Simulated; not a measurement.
## Run report: Si5 (charge −2), single-point calculation

System: Si5, charge −2.
Method: RKS HSE06 (plane-wave form)-D4/def2-TZVPD.

The geometry comes from this level: r2SCAN-D4/def2-SVPD.

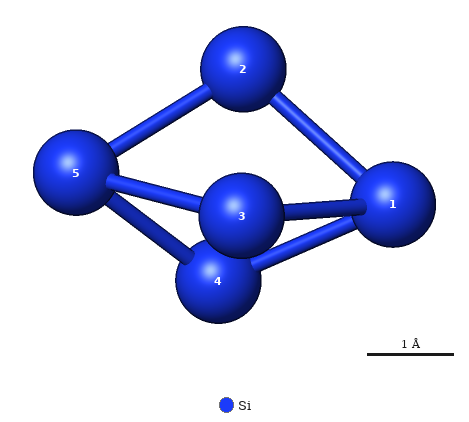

**Figure 1.** The structure as given in the input (ball-and-stick view, seen at a tilt; atoms are numbered from 1 in the order of the input). Bond lengths as drawn: Si–Si 2.39 Å.

## The input
```yaml
crystal:
  periodic: [false, false, false]
  atoms:
    - {symbol: Si, position_ang: [-0.186793, -1.385112, 1.253387]}
    - {symbol: Si, position_ang: [-1.067804, 0.760302, 0.681179]}
    - {symbol: Si, position_ang: [-0.340571, -0.939012, -1.088363]}
    - {symbol: Si, position_ang: [1.408686, 0.178730, 0.407256]}
    - {symbol: Si, position_ang: [0.186472, 1.385081, -1.253469]}
basis:
  gaussian: {orbitals: def2-TZVPD, initial_orbitals: start.molden}
total_charge: -2
hamiltonian: {xc: hse06, dispersion: d4}
scf: {omitted_lower_state_checks: [starts]}
output: {orbitals: {seedname: orbitals}}
```

Machine: 4 threads of Arm Neoverse V2, 23 GiB of memory available, shared host.

Run as:
```bash
dft run in.yaml --threads 4 --pin off --events-out ev --progress --plain --max-ram 3916MiB
```

## Log
```
Functional definition: HSE06
  name "HSE06"
  cite "Heyd, Scuseria & Ernzerhof, J. Chem. Phys. 118, 8207 (2003) doi:10.1063/1.1564060"
  cite "Krukau, Vydrov, Izmaylov & Scuseria, J. Chem. Phys. 125, 224106 (2006) doi:10.1063/1.2404663"
  cite "Heyd & Scuseria, J. Chem. Phys. 120, 7274 (2004) doi:10.1063/1.1668634"
  cite "Ernzerhof & Perdew, J. Chem. Phys. 109, 3313 (1998) doi:10.1063/1.476928"
  cite "Perdew, Burke & Ernzerhof, Phys. Rev. Lett. 77, 3865 (1996) doi:10.1103/PhysRevLett.77.3865"
  parent pbe
  parameter a = 0.25
  parameter omega = 0.11/bohr
  # The whole range is PBE's own exchange, as in plane waves. The composition of these papers is wPBEh.
  exchange = pbe_x - a*pbe_x_sr(omega) + a*exact_x_sr(omega)
  correlation = pbe_c
these checks for a lower state are left out or cut short: starts
1480 factors; their error is unknown
109 factors; integrals over basis functions are off by at most 1.5e-6 eV
mean field evaluation 1: about -39370.6981 eV, gradient 3.9e-1 eV
mean field evaluation 2: about -39370.6992 eV, gradient 1.2e-3 eV
mean field evaluation 4: about -39370.7322 eV, gradient 2.2e-5 eV
mean field -39370.73224054 eV, -1446.8477233989 hartree, gradient 3.2e-5 eV, S^2 0.000000; 0 other end points of the search recorded, 0 dependent functions left out
reference -39370.73227281 eV, -1446.8477245849 hartree; 36, 36 occupied and 179, 179 virtual orbitals, 1480 factors
Total energy: -39371.05995558 eV, -1446.8597667047 hartree
Checks for a lower state left out: starts
```

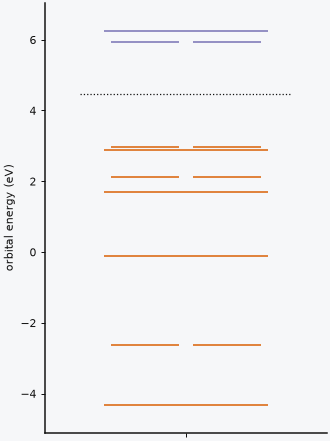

**Figure 2.** Orbital energies near the frontier; the dotted line parts filled from empty levels, and levels within 0.02 eV of each other stand side by side. Highest filled 2.95 eV, lowest empty 5.95 eV, 3.00 eV apart.

## Summary

| quantity | value |
| --- | --- |
| outcome | converged |
| total energy | −39371.0600 eV |
| mean-field energy | −39370.7323 eV |
| dispersion energy | −0.3277 eV |
| SCF solution under orbital rotations | stable |
| HOMO | 2.95 eV |
| LUMO | 5.95 eV |
| wall time | 3.8 s (CPU time 14 s) |
| peak memory | 0.72 GiB |

## Remarks

A multiply charged ion in the gas phase: its levels are not those in solution or in a crystal. The highest filled orbital lies above zero: either the extra electron isn't bound at this level, or the self-interaction error of the functional lifts the level.
